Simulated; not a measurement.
# LiBr: how the functional changes the phonons

LiBr in the cubic space group Fm3̄m. Each set was computed in Quantum ESPRESSO at the lattice constants that its functional gives at zero pressure. All runs share their settings: phonons from the forces in 3 × 3 × 3 supercells with displaced atoms (a plane-wave cutoff of 612 eV and 6 × 6 × 6 k-points for the unit cell).

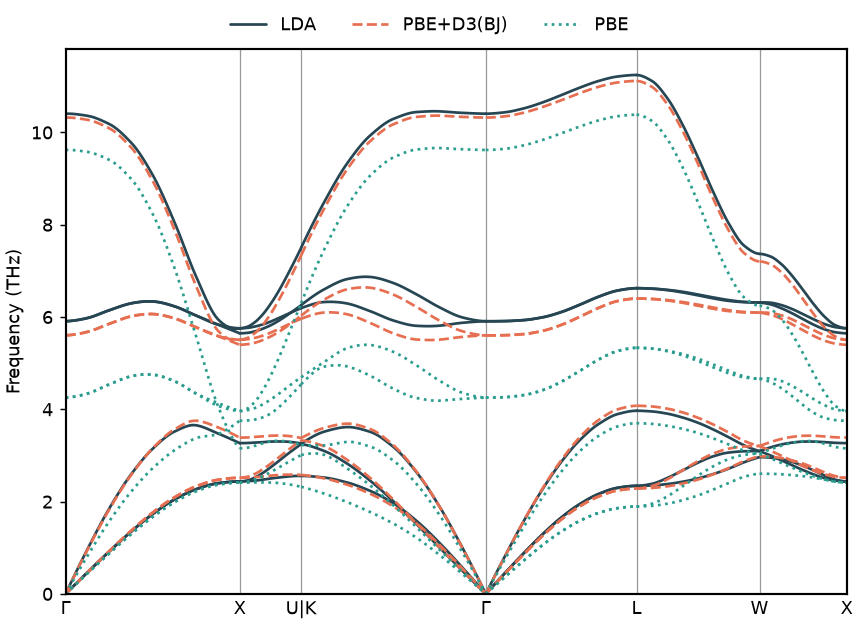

| functional | lattice constants | highest frequency on the path |
| --- | --- | --- |
| LDA | a = 5.310 Å | 11.25 THz |
| PBE+D3(BJ) | a = 5.379 Å | 11.12 THz |
| PBE | a = 5.510 Å | 10.38 THz |

LDA has the smallest cell and the highest top frequency, PBE the largest cell and the lowest: 11.7 % more volume goes with a top frequency 7.7 % lower.

Measured cost of this study's runs, whether or not they are used above (LiBr, cutoff 45 Ry), on shared hosts:

| program | run | level | atoms | k-mesh | supercell | hardware | runs | wall time |
| --- | --- | --- | --- | --- | --- | --- | --- | --- |
| Quantum ESPRESSO's pw.x | SCF | LDA | 2 | 6×6×6 to 8×8×8 | – | 8 MPI ranks of Intel Xeon at 2.70GHz | 2 | 3.1 to 3.6 s each |
| Quantum ESPRESSO's pw.x | cell relaxation | LDA | 2 | 8×8×8 | – | 8 MPI ranks of Intel Xeon at 2.70GHz | 1 | 12 s |
| Quantum ESPRESSO's ph.x | phonons by linear response | LDA | 2 | 8×8×8 | – | 8 MPI ranks of Intel Xeon at 2.70GHz | 1 | 32 s |
| Quantum ESPRESSO's pw.x | SCF | LDA | 54 in the unit cell | 2×2×2 | 3×3×3 | 4 MPI ranks of Intel Xeon at 2.70GHz | 2 | 15 to 16 min each |
| Quantum ESPRESSO's pw.x | SCF | PBE+D3(BJ) | 2 | 6×6×6 to 8×8×8 | – | 4 MPI ranks of Intel Xeon Platinum 8488C (Sapphire Rapids) | 2 | 3.1 to 3.5 s each |
| Quantum ESPRESSO's pw.x | cell relaxation | PBE+D3(BJ) | 2 | 8×8×8 | – | 4 MPI ranks of Intel Xeon Platinum 8488C (Sapphire Rapids) | 1 | 16 s |
| Quantum ESPRESSO's d3hess.x | Hessian of the dispersion term | PBE+D3(BJ) | 2 | 8×8×8 | – | 1 thread of Intel Xeon Platinum 8488C (Sapphire Rapids) | 1 | 2.1 s |
| Quantum ESPRESSO's ph.x | phonons by linear response | PBE+D3(BJ) | 2 | 8×8×8 | – | 4 MPI ranks of Intel Xeon Platinum 8488C (Sapphire Rapids) | 1 | 33 s |
| Quantum ESPRESSO's pw.x | SCF | PBE+D3(BJ) | 54 in the unit cell | 2×2×2 | 3×3×3 | 2 MPI ranks of Intel Xeon Platinum 8488C (Sapphire Rapids) | 2 | 22 min each |
| Quantum ESPRESSO's pw.x | SCF | PBE | 2 | 6×6×6 to 8×8×8 | – | 8 MPI ranks of Arm Neoverse V1 | 2 | 1.6 to 2.3 s each |
| Quantum ESPRESSO's pw.x | cell relaxation | PBE | 2 | 8×8×8 | – | 8 MPI ranks of Arm Neoverse V1 | 1 | 8.4 s |
| Quantum ESPRESSO's ph.x | phonons by linear response | PBE | 2 | 8×8×8 | – | 8 MPI ranks of Arm Neoverse V1 | 1 | 25 s |
| Quantum ESPRESSO's pw.x | SCF | PBE | 54 in the unit cell | 2×2×2 | 3×3×3 | 4 MPI ranks of Arm Neoverse V1 | 2 | 21 to 22 min each |

Each time is that of one step. Some steps read the files of earlier runs, which need not all be listed here.

[This study's Quantum ESPRESSO runs used version 7.5.]
